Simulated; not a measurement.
# C₄H₁₀F₃NSi: single points with varied inputs

Aim: run C₄H₁₀F₃NSi under a spread of inputs, and see what each costs and gives.

Program: an electronic-structure code, Gaussian basis. Level of theory: the settings change from run to run. These are calculated values, not measurements.

## Step 1: The relaxed structure

The structure was relaxed beforehand with PBE0-D4 in a triple-zeta def2 set.

19 atoms, charge 0, spin multiplicity 1.

Atoms are counted from 1 here; the program's logs count them from 0.

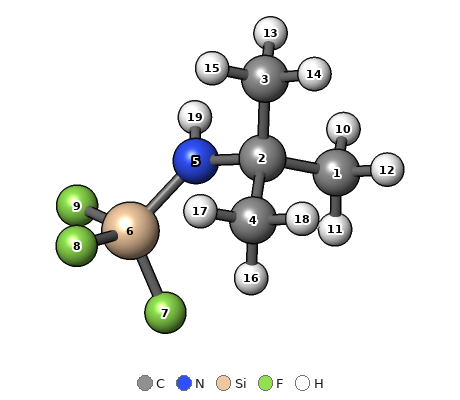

The structure; carbon grey, nitrogen blue, silicon light orange, fluorine green, hydrogen white; atoms are numbered from 1 in the order of the file.

## Step 2: HSE06/def2-SVPD

Set apart from the defaults: multiplicity 3, D4 dispersion.

File in.yaml:

```yaml
crystal:
  periodic: [false, false, false]
  atoms:
    - {symbol: C, position_ang: [1.026953, -0.072718, -1.444196]}
    - {symbol: C, position_ang: [0.439172, -0.213465, -0.042365]}
    - {symbol: C, position_ang: [1.550086, -0.478855, 0.967363]}
    - {symbol: C, position_ang: [-0.564155, -1.359058, -0.015671]}
    - {symbol: N, position_ang: [-0.241639, 1.030365, 0.331432]}
    - {symbol: Si, position_ang: [-1.873895, 1.382755, 0.378901]}
    - {symbol: F, position_ang: [-2.648878, 1.105835, -0.970931]}
    - {symbol: F, position_ang: [-2.683267, 0.574710, 1.467145]}
    - {symbol: F, position_ang: [-2.019826, 2.917457, 0.712989]}
    - {symbol: H, position_ang: [1.734709, 0.759782, -1.484075]}
    - {symbol: H, position_ang: [0.236097, 0.118797, -2.172456]}
    - {symbol: H, position_ang: [1.558582, -0.980801, -1.739318]}
    - {symbol: H, position_ang: [2.270018, 0.344769, 0.976781]}
    - {symbol: H, position_ang: [2.093009, -1.392907, 0.716327]}
    - {symbol: H, position_ang: [1.137107, -0.582718, 1.972616]}
    - {symbol: H, position_ang: [-1.373966, -1.196841, -0.733128]}
    - {symbol: H, position_ang: [-0.996798, -1.481597, 0.979501]}
    - {symbol: H, position_ang: [-0.069924, -2.292697, -0.288901]}
    - {symbol: H, position_ang: [0.384715, 1.813185, 0.444489]}
basis:
  gaussian: {orbitals: def2-SVPD}
magnetization: {spin_polarized: true, initial_magnetization: 2}
hamiltonian: {xc: {name: HSE06}, dispersion: d4}
output: {forces: true}
```

Started as:

```console
dft run in.yaml --threads 5 --pin off --events-out ev --progress --plain --max-ram 66560MiB --backend cuda --devices 0, --max-vram 37GiB
```

Log (excerpt; [...] marks lines left out):

```text
Functional definition: HSE06
  name "HSE06"
  cite "Heyd, Scuseria & Ernzerhof, J. Chem. Phys. 118, 8207 (2003) doi:10.1063/1.1564060"
  cite "Krukau, Vydrov, Izmaylov & Scuseria, J. Chem. Phys. 125, 224106 (2006) doi:10.1063/1.2404663"
  cite "Heyd & Scuseria, J. Chem. Phys. 120, 7274 (2004) doi:10.1063/1.1668634"
  cite "Ernzerhof & Perdew, J. Chem. Phys. 109, 3313 (1998) doi:10.1063/1.476928"
  cite "Perdew, Burke & Ernzerhof, Phys. Rev. Lett. 77, 3865 (1996) doi:10.1103/PhysRevLett.77.3865"
  parent pbe
[...]
  # The whole range is PBE's own exchange, as in plane waves. The composition of these papers is wPBEh.
[...]
2291 factors; their error is unknown
267 factors; integrals over basis functions are off by at most 2.6e-7 eV
[...]
mean field -21798.63006930 eV, -801.0848794046 hartree, gradient 5.7e-5 eV, S^2 2.004588; 1 other end points of the search recorded, 0 dependent functions left out
[...]
reference -21798.63014276 eV, -801.0848821043 hartree; 42, 40 occupied and 231, 233 virtual orbitals, 2291 factors
Total energy: -21799.03526556 eV, -801.0997700924 hartree
Atom 0 at     1.026953    -0.072718    -1.444196 Å, force     0.106425     0.977989    -0.557252 eV/Å
Atom 1 at     0.439172    -0.213465    -0.042365 Å, force    -1.020828    -0.714750     0.608260 eV/Å
Atom 2 at     1.550086    -0.478855     0.967363 Å, force     0.398154     0.596555     0.462987 eV/Å
Atom 3 at    -0.564155    -1.359058    -0.015671 Å, force    -0.220295     0.110313    -0.054836 eV/Å
Atom 4 at    -0.241639     1.030365     0.331432 Å, force     2.088517    -3.274086    -1.101916 eV/Å
Atom 5 at    -1.873895     1.382755     0.378901 Å, force    -3.299869     0.308791     0.057204 eV/Å
Atom 6 at    -2.648878     1.105835    -0.970931 Å, force    -0.294851    -0.051813    -1.272851 eV/Å
Atom 7 at    -2.683267     0.574710     1.467145 Å, force    -0.395782    -0.589261     1.167128 eV/Å
Atom 8 at    -2.019826     2.917457     0.712989 Å, force     0.275532     0.775688     0.182981 eV/Å
Atom 9 at     1.734709     0.759782    -1.484075 Å, force     0.106399     0.207966     0.002930 eV/Å
Atom 10 at     0.236097     0.118797    -2.172456 Å, force    -0.177388     0.032813    -0.153568 eV/Å
Atom 11 at     1.558582    -0.980801    -1.739318 Å, force     0.006788    -0.421282     0.298236 eV/Å
Atom 12 at     2.270018     0.344769     0.976781 Å, force     0.099173     0.199865     0.036369 eV/Å
Atom 13 at     2.093009    -1.392907     0.716327 Å, force    -0.089866    -0.315188    -0.306624 eV/Å
Atom 14 at     1.137107    -0.582718     1.972616 Å, force    -0.085667    -0.029057     0.209117 eV/Å
Atom 15 at    -1.373966    -1.196841    -0.733128 Å, force    -0.143029     0.006078    -0.088847 eV/Å
Atom 16 at    -0.996798    -1.481597     0.979501 Å, force    -0.073982    -0.037037     0.160272 eV/Å
Atom 17 at    -0.069924    -2.292697    -0.288901 Å, force     0.302380    -0.267513    -0.085671 eV/Å
Atom 18 at     0.384715     1.813185     0.444489 Å, force     2.418188     2.483929     0.436080 eV/Å
Dipole moment:     0.430384    -0.814988    -0.181957 e Å
```

Run time: 27 s. Hardware: 1 × H100 (card shared with other runs) with 5 threads of AMD EPYC 7R13, shared host.

Largest force 4.037 eV/Å, dipole 4.51 D, ⟨S²⟩ 2.005.

## Step 3: r2SCAN0/def2-mTZVPP

Set apart from the defaults: density fitting with def2-universal-jkfit.

in.yaml: that of step 2 with these lines changed.

```diff
@@ -23,5 +23,4 @@
 basis:
-  gaussian: {orbitals: def2-SVPD}
-magnetization: {spin_polarized: true, initial_magnetization: 2}
-hamiltonian: {xc: {name: HSE06}, dispersion: d4}
+  gaussian: {orbitals: def2-mTZVPP, fitting: {mean_field: def2-universal-jkfit}}
+hamiltonian: {xc: {name: r2SCAN0}}
 output: {forces: true}
```

Started as:

```console
dft run in.yaml --threads 5 --pin off --events-out ev --progress --plain --max-ram 66560MiB --backend cpu
```

Log (excerpt; [...] marks lines left out):

```text
Functional definition: r2SCAN0
  name "r2SCAN0"
  cite "Bursch, Neugebauer, Ehlert & Grimme, J. Chem. Phys. 156, 134105 (2022) doi:10.1063/5.0086040"
  cite "Furness, Kaplan, Ning, Perdew & Sun, J. Phys. Chem. Lett. 11, 8208 (2020) doi:10.1021/acs.jpclett.0c02405"
  cite "Furness, Kaplan, Ning, Perdew & Sun, J. Phys. Chem. Lett. 11, 9248 (2020) doi:10.1021/acs.jpclett.0c03077"
  parent r2scan
[...]
916 factors; integrals over basis functions are off by at most 1.6e0 eV
[...]
mean field -21832.91913619 eV, -802.3449793707 hartree, gradient 2.8e-5 eV, S^2 0.000000; 0 other end points of the search recorded, 0 dependent functions left out
[...]
reference -21832.91914552 eV, -802.3449797139 hartree; 41, 41 occupied and 208, 208 virtual orbitals, 916 factors
Total energy: -21832.91914552 eV, -802.3449797139 hartree
[...]
Atom 9 at     1.734709     0.759782    -1.484075 Å, force    -0.084545    -0.096407     0.011758 eV/Å
Atom 10 at     0.236097     0.118797    -2.172456 Å, force     0.081510    -0.019429     0.085370 eV/Å
Atom 11 at     1.558582    -0.980801    -1.739318 Å, force    -0.061487     0.097232     0.041702 eV/Å
Atom 12 at     2.270018     0.344769     0.976781 Å, force    -0.088177    -0.094180    -0.006315 eV/Å
Atom 13 at     2.093009    -1.392907     0.716327 Å, force    -0.066155     0.102224     0.019034 eV/Å
Atom 14 at     1.137107    -0.582718     1.972616 Å, force     0.042591     0.013153    -0.116381 eV/Å
Atom 15 at    -1.373966    -1.196841    -0.733128 Å, force     0.085765    -0.008770     0.070363 eV/Å
Atom 16 at    -0.996798    -1.481597     0.979501 Å, force     0.050126     0.021603    -0.099761 eV/Å
Atom 17 at    -0.069924    -2.292697    -0.288901 Å, force    -0.049571     0.110151     0.028806 eV/Å
Atom 18 at     0.384715     1.813185     0.444489 Å, force    -0.078504    -0.110235    -0.022672 eV/Å
Dipole moment:     0.639758    -0.237533    -0.075129 e Å
```

Wall time 5.5 s (5 threads of AMD EPYC 7R13, shared host).

Largest force 0.157 eV/Å, dipole 3.30 D.

## Step 4: wB97X-V/6-31G*

Options: multiplicity 3, a point charge of 0.50 e beside it.

in.yaml: that of step 3 with these lines changed.

```diff
@@ -23,4 +23,4 @@
 basis:
-  gaussian: {orbitals: def2-mTZVPP, fitting: {mean_field: def2-universal-jkfit}}
-hamiltonian: {xc: {name: r2SCAN0}}
-output: {forces: true}
+  gaussian: {orbitals: "6-31G*", point_charges: [{charge: 0.50, position_ang: [7.009, -0.019, -0.653]}]}
+magnetization: {spin_polarized: true, initial_magnetization: 2}
+hamiltonian: {xc: {name: wB97X-V}}
```

Same command.

Log (excerpt; [...] marks lines left out):

```text
Functional definition: wB97X-V
  name "wB97X-V"
  cite "Mardirossian & Head-Gordon, Phys. Chem. Chem. Phys. 16, 9904 (2014) doi:10.1039/C3CP54374A"
  cite "Becke, J. Chem. Phys. 107, 8554 (1997) doi:10.1063/1.475007"
  cite "Vydrov & Van Voorhis, J. Chem. Phys. 133, 244103 (2010) doi:10.1063/1.3521275"
[...]
      + integral(e_c_pw_opposite_spin*poly(b97_u_opposite, cos0, cos1)) + vv10(b, c)
1574 factors; integrals over basis functions are off by at most 8.2e-4 eV
401 factors; integrals over basis functions are off by at most 3.2e-6 eV
[...]
mean field -21822.29181497 eV, -801.9544325193 hartree, gradient 6.1e-5 eV, S^2 2.004248; 2 other end points of the search recorded, 0 dependent functions left out
reference -21822.29181351 eV, -801.9544324657 hartree; 42, 40 occupied and 117, 119 virtual orbitals, 1574 factors
Total energy: -21822.29181351 eV, -801.9544324657 hartree
```

Wall time 17 s (5 threads of AMD EPYC 7R13, shared host); peak memory 1.1 GiB.

⟨S²⟩ 2.004.

## Step 5: wPBEh/def2-mTZVPP

This run has atoms shaken by 0.15 Å, high accuracy.

File in.yaml:

```yaml
crystal:
  periodic: [false, false, false]
  atoms:
    - {symbol: C, position_ang: [0.938362, -0.114947, -1.456629]}
    - {symbol: C, position_ang: [0.374264, -0.195781, -0.007305]}
    - {symbol: C, position_ang: [1.651402, -0.612114, 0.928232]}
    - {symbol: C, position_ang: [-0.352527, -1.387482, -0.108983]}
    - {symbol: N, position_ang: [-0.226443, 1.066701, 0.407524]}
    - {symbol: Si, position_ang: [-1.874785, 1.343926, 0.391068]}
    - {symbol: F, position_ang: [-2.611247, 1.359092, -0.827305]}
    - {symbol: F, position_ang: [-2.460877, 0.605359, 1.657827]}
    - {symbol: F, position_ang: [-1.954228, 2.843838, 0.911072]}
    - {symbol: H, position_ang: [1.551621, 0.805067, -1.350459]}
    - {symbol: H, position_ang: [0.420313, 0.076330, -2.430176]}
    - {symbol: H, position_ang: [1.526819, -0.988958, -1.590391]}
    - {symbol: H, position_ang: [2.215018, 0.405054, 0.972076]}
    - {symbol: H, position_ang: [1.792168, -1.448635, 0.934286]}
    - {symbol: H, position_ang: [0.999649, -0.293334, 1.878668]}
    - {symbol: H, position_ang: [-1.643123, -1.418411, -0.894686]}
    - {symbol: H, position_ang: [-0.906044, -1.358974, 0.958152]}
    - {symbol: H, position_ang: [-0.127918, -2.333076, 0.027646]}
    - {symbol: H, position_ang: [0.255681, 1.700837, 0.272505]}
basis:
  gaussian: {orbitals: def2-mTZVPP}
hamiltonian: {xc: {name: wPBEh}}
accuracy: high
```

Launched as before.

Log (excerpt; [...] marks lines left out):

```text
Functional definition: wPBEh
  name "wPBEh"
  cite "Heyd, Scuseria & Ernzerhof, J. Chem. Phys. 118, 8207 (2003) doi:10.1063/1.1564060"
  cite "Krukau, Vydrov, Izmaylov & Scuseria, J. Chem. Phys. 125, 224106 (2006) doi:10.1063/1.2404663"
  cite "Heyd & Scuseria, J. Chem. Phys. 120, 7274 (2004) doi:10.1063/1.1668634"
  cite "Ernzerhof & Perdew, J. Chem. Phys. 109, 3313 (1998) doi:10.1063/1.476928"
  cite "Perdew, Burke & Ernzerhof, Phys. Rev. Lett. 77, 3865 (1996) doi:10.1103/PhysRevLett.77.3865"
  parent pbe
[...]
5395 factors; integrals over basis functions are off by at most 7.0e-8 eV
140 factors; integrals over basis functions are off by at most 2.3e-9 eV
[...]
mean field -21816.61253565 eV, -801.7457228541 hartree, gradient 6.4e-8 eV, S^2 0.000000; 0 other end points of the search recorded, 0 dependent functions left out
reference -21816.61254030 eV, -801.7457230251 hartree; 41, 41 occupied and 208, 208 virtual orbitals, 5395 factors
Total energy: -21816.61254030 eV, -801.7457230251 hartree
```

Run time: 17 s. Hardware: 5 threads of AMD EPYC 7R13, shared host; peak memory 2.4 GiB.

## Step 6: r2SCANh/def2-TZVPD

This run has multiplicity 3, restricted open-shell orbitals, coordinates scaled by 1.25, density fitting with def2-universal-jkfit, D4 dispersion.

File in.yaml:

```yaml
crystal:
  periodic: [false, false, false]
  atoms:
    - {symbol: C, position_ang: [1.283691, -0.090898, -1.805245]}
    - {symbol: C, position_ang: [0.548965, -0.266831, -0.052956]}
    - {symbol: C, position_ang: [1.937607, -0.598568, 1.209204]}
    - {symbol: C, position_ang: [-0.705194, -1.698823, -0.019589]}
    - {symbol: N, position_ang: [-0.302049, 1.287957, 0.414290]}
    - {symbol: Si, position_ang: [-2.342369, 1.728444, 0.473627]}
    - {symbol: F, position_ang: [-3.311098, 1.382294, -1.213664]}
    - {symbol: F, position_ang: [-3.354084, 0.718388, 1.833932]}
    - {symbol: F, position_ang: [-2.524783, 3.646821, 0.891236]}
    - {symbol: H, position_ang: [2.168386, 0.949727, -1.855094]}
    - {symbol: H, position_ang: [0.295121, 0.148497, -2.715570]}
    - {symbol: H, position_ang: [1.948228, -1.226002, -2.174148]}
    - {symbol: H, position_ang: [2.837523, 0.430961, 1.220976]}
    - {symbol: H, position_ang: [2.616261, -1.741134, 0.895409]}
    - {symbol: H, position_ang: [1.421383, -0.728398, 2.465770]}
    - {symbol: H, position_ang: [-1.717457, -1.496052, -0.916411]}
    - {symbol: H, position_ang: [-1.245998, -1.851996, 1.224376]}
    - {symbol: H, position_ang: [-0.087405, -2.865871, -0.361126]}
    - {symbol: H, position_ang: [0.480894, 2.266482, 0.555612]}
basis:
  gaussian: {orbitals: def2-TZVPD, fitting: {mean_field: def2-universal-jkfit}}
magnetization: {spin_polarized: false, initial_magnetization: 2}
hamiltonian: {xc: {name: r2SCANh}, dispersion: d4}
output: {forces: true}
```

Started as:

```console
dft run in.yaml --threads 5 --pin off --events-out ev --progress --plain --max-ram 66560MiB --backend cuda --devices 0, --max-vram 37GiB
```

Log (excerpt; [...] marks lines left out):

```text
Functional definition: r2SCANh
  name "r2SCANh"
  cite "Bursch, Neugebauer, Ehlert & Grimme, J. Chem. Phys. 156, 134105 (2022) doi:10.1063/5.0086040"
  cite "Furness, Kaplan, Ning, Perdew & Sun, J. Phys. Chem. Lett. 11, 8208 (2020) doi:10.1021/acs.jpclett.0c02405"
  cite "Furness, Kaplan, Ning, Perdew & Sun, J. Phys. Chem. Lett. 11, 9248 (2020) doi:10.1021/acs.jpclett.0c03077"
  parent r2scan
[...]
916 factors; integrals over basis functions are off by at most 1.6e0 eV
[...]
mean field -21813.44620204 eV, -801.6293622400 hartree, gradient 3.5e-5 eV, S^2 2.000000; 0 other end points of the search recorded, 0 dependent functions left out
[...]
reference -21813.44623588 eV, -801.6293634835 hartree; 42, 40 occupied and 396, 398 virtual orbitals, 916 factors
Total energy: -21813.58036253 eV, -801.6342925470 hartree
[...]
Atom 9 at     2.168386     0.949727    -1.855094 Å, force    -2.985952    -3.467021     0.328890 eV/Å
Atom 10 at     0.295121     0.148497    -2.715570 Å, force     3.219979    -0.827515     3.207471 eV/Å
Atom 11 at     1.948228    -1.226002    -2.174148 Å, force    -2.318353     3.691751     1.515067 eV/Å
Atom 12 at     2.837523     0.430961     1.220976 Å, force    -3.095893    -3.367142    -0.156670 eV/Å
Atom 13 at     2.616261    -1.741134     0.895409 Å, force    -2.444787     3.794217     0.870837 eV/Å
Atom 14 at     1.421383    -0.728398     2.465770 Å, force     1.596897     0.444729    -4.305731 eV/Å
Atom 15 at    -1.717457    -1.496052    -0.916411 Å, force     3.460502    -0.452969     2.998557 eV/Å
Atom 16 at    -1.245998    -1.851996     1.224376 Å, force     1.901380     0.700265    -4.152729 eV/Å
Atom 17 at    -0.087405    -2.865871    -0.361126 Å, force    -1.816336     4.052244     1.136035 eV/Å
Atom 18 at     0.480894     2.266482     0.555612 Å, force    -2.509234    -3.466087    -0.427679 eV/Å
Dipole moment:     1.893025    -0.819590    -0.240254 e Å
```

Run time: 21 s. Hardware: 1 × H100 (card shared with other runs) with 5 threads of AMD EPYC 7R13, shared host.

Largest force 4.723 eV/Å, dipole 9.98 D.

## Step 7: r2SCAN/def2-SVPD

Set apart from the defaults: charge +1, multiplicity 2, restricted open-shell orbitals, atoms shaken by 0.08 Å, D3(BJ) with three-body dispersion.

File in.yaml:

```yaml
crystal:
  periodic: [false, false, false]
  atoms:
    - {symbol: C, position_ang: [1.084723, -0.000069, -1.461457]}
    - {symbol: C, position_ang: [0.382832, -0.183104, -0.045600]}
    - {symbol: C, position_ang: [1.624446, -0.518854, 0.941225]}
    - {symbol: C, position_ang: [-0.727714, -1.324179, 0.013945]}
    - {symbol: N, position_ang: [-0.223474, 1.126000, 0.289006]}
    - {symbol: Si, position_ang: [-1.920541, 1.405486, 0.282158]}
    - {symbol: F, position_ang: [-2.630309, 1.036496, -0.811660]}
    - {symbol: F, position_ang: [-2.682698, 0.444614, 1.434448]}
    - {symbol: F, position_ang: [-2.126629, 2.900511, 0.573081]}
    - {symbol: H, position_ang: [1.725704, 0.904635, -1.518604]}
    - {symbol: H, position_ang: [0.337396, 0.225192, -2.270447]}
    - {symbol: H, position_ang: [1.690096, -0.874410, -1.838231]}
    - {symbol: H, position_ang: [2.371225, 0.379469, 1.040188]}
    - {symbol: H, position_ang: [2.208538, -1.441585, 0.711723]}
    - {symbol: H, position_ang: [1.223893, -0.341919, 2.032654]}
    - {symbol: H, position_ang: [-1.425161, -1.265612, -0.662901]}
    - {symbol: H, position_ang: [-1.005841, -1.382348, 1.041015]}
    - {symbol: H, position_ang: [-0.029148, -2.282647, -0.350678]}
    - {symbol: H, position_ang: [0.268531, 1.795369, 0.433966]}
basis:
  gaussian: {orbitals: def2-SVPD}
total_charge: 1
magnetization: {spin_polarized: false, initial_magnetization: 1}
hamiltonian: {xc: {name: r2SCAN}, dispersion: d3bjatm}
output: {forces: true}
```

Same command.

Log (excerpt; [...] marks lines left out):

```text
Functional definition: r2SCAN
  name "r2SCAN"
  cite "Furness, Kaplan, Ning, Perdew & Sun, J. Phys. Chem. Lett. 11, 8208 (2020) doi:10.1021/acs.jpclett.0c02405"
  cite "Furness, Kaplan, Ning, Perdew & Sun, J. Phys. Chem. Lett. 11, 9248 (2020) doi:10.1021/acs.jpclett.0c03077"
  parent r2scan
[...]
2274 factors; their error is unknown
[...]
mean field -21802.36126067 eV, -801.2219981583 hartree, gradient 6.7e-5 eV, S^2 0.750000; 5 other end points of the search recorded, 0 dependent functions left out
[...]
reference -21802.36128496 eV, -801.2219990509 hartree; 41, 40 occupied and 232, 233 virtual orbitals, 2274 factors
Total energy: -21802.50753438 eV, -801.2273736181 hartree
Atom 0 at     1.084723    -0.000069    -1.461457 Å, force    -0.028204     0.651632    -1.916986 eV/Å
Atom 1 at     0.382832    -0.183104    -0.045600 Å, force    -0.449342    -0.150222     0.613376 eV/Å
[...]
Atom 9 at     1.725704     0.904635    -1.518604 Å, force     0.054159    -0.403224     0.490270 eV/Å
Atom 10 at     0.337396     0.225192    -2.270447 Å, force    -0.001406    -0.409718     0.786908 eV/Å
Atom 11 at     1.690096    -0.874410    -1.838231 Å, force    -0.547263     0.416489     1.019876 eV/Å
Atom 12 at     2.371225     0.379469     1.040188 Å, force    -0.883622    -1.409883    -0.986818 eV/Å
Atom 13 at     2.208538    -1.441585     0.711723 Å, force    -0.816283     0.440044     0.086079 eV/Å
Atom 14 at     1.223893    -0.341919     2.032654 Å, force     0.326314    -1.394269    -1.699057 eV/Å
Atom 15 at    -1.425161    -1.265612    -0.662901 Å, force    -4.492086     0.666039    -3.862353 eV/Å
Atom 16 at    -1.005841    -1.382348     1.041015 Å, force    -0.659238    -0.521576     0.830148 eV/Å
Atom 17 at    -0.029148    -2.282647    -0.350678 Å, force    -2.081598     2.047499     1.296270 eV/Å
Atom 18 at     0.268531     1.795369     0.433966 Å, force     8.817390    11.008772     2.460992 eV/Å
Dipole moment:     1.414275    -0.322583    -0.333159 e Å
```

It took 22 s on 1 × H100 (card shared with other runs) with 5 threads of AMD EPYC 7R13, shared host.

Largest force 18.022 eV/Å.

(Continued in part 2 of 2.)
